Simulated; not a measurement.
## Single-point calculation of GeLiNH$_{4}$

GeLiNH$_{4}$, computed with RKS PBE0-D4/def2-TZVPP.

The geometry comes from this level: PBE0-D4/def2-TZVP.

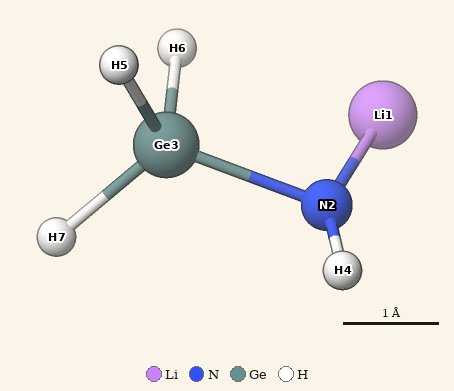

*The input geometry (ball-and-stick view, seen at a tilt; atoms are numbered from 1 in the order of the input). Sticks mark near contacts.*

**Key numbers**

| quantity | value |
| --- | --- |
| outcome | converged |
| total energy | −58269.5353 eV |
| mean-field energy | −58269.4426 eV |
| dispersion energy | −0.0927 eV |
| SCF solution under orbital rotations | stable |
| HOMO | −5.53 eV |
| LUMO | −0.96 eV |
| hardware | 2 threads of Arm Neoverse V1, 23 GiB of memory available, shared host |
| wall time | 2.1 s (CPU time 4.1 s) |
| peak memory | 0.29 GiB |

**The input**
```yaml
crystal:
  periodic: [false, false, false]
  atoms:
    - {symbol: Li, position_ang: [-1.510154, -0.848188, 1.159881]}
    - {symbol: N, position_ang: [-0.509739, -1.068883, -0.243603]}
    - {symbol: Ge, position_ang: [0.401399, 0.482308, -0.099808]}
    - {symbol: H, position_ang: [-0.233477, -1.628905, -1.036337]}
    - {symbol: H, position_ang: [0.206805, 1.566789, -1.195592]}
    - {symbol: H, position_ang: [-0.278577, 1.068667, 1.208255]}
    - {symbol: H, position_ang: [1.923743, 0.428211, 0.207203]}
basis:
  gaussian: {orbitals: def2-TZVPP}
hamiltonian: {xc: pbe0, dispersion: d4}
output: {orbitals: {seedname: orbitals}}
```

Launched with:
```bash
dft run in.yaml --threads 2 --pin off --events-out ev --progress --plain --max-ram 4352MiB
```

**Output**
```
Functional definition: PBE0
  name "PBE0"
  cite "Adamo & Barone, J. Chem. Phys. 110, 6158 (1999) doi:10.1063/1.478522"
  cite "Perdew, Burke & Ernzerhof, Phys. Rev. Lett. 77, 3865 (1996) doi:10.1103/PhysRevLett.77.3865"
  parent pbe
  parameter a = 0.25
  parameter kappa = 0.804
  parameter beta = 0.06672455060314922
  exchange = (1 - a)*pbe_x(kappa = kappa, mu = beta*pi^2/3) + a*exact_x
  correlation = pbe_c(beta = beta)
937 factors; their error is unknown
mean field evaluation 1: about -58258.3565 eV, gradient 7.5e1 eV
mean field evaluation 2: about -58192.8525 eV, gradient 1.4e2 eV
mean field evaluation 4: about -58269.0230 eV, gradient 1.3e1 eV
mean field evaluation 8: about -58269.1687 eV, gradient 1.9e-1 eV
mean field -58269.44252752 eV, -2141.3625164397 hartree, gradient 7.5e-5 eV, S^2 0.000000; 0 other end points of the search recorded, 0 dependent functions left out
reference -58269.44256185 eV, -2141.3625177014 hartree; 23, 23 occupied and 131, 131 virtual orbitals, 937 factors
Total energy: -58269.53528392 eV, -2141.3659251747 hartree
```

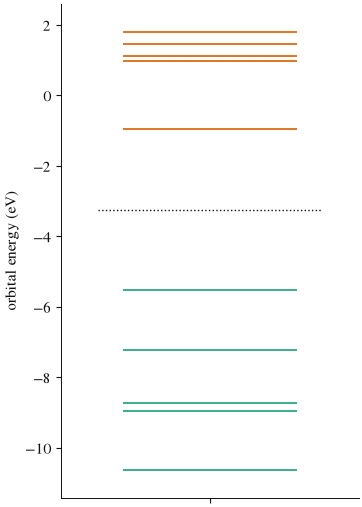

*Orbital energies near the frontier; the dotted line parts filled from empty levels, and levels within 0.02 eV of each other stand side by side.*

Highest filled −5.53 eV, lowest empty −0.96 eV, 4.57 eV apart.
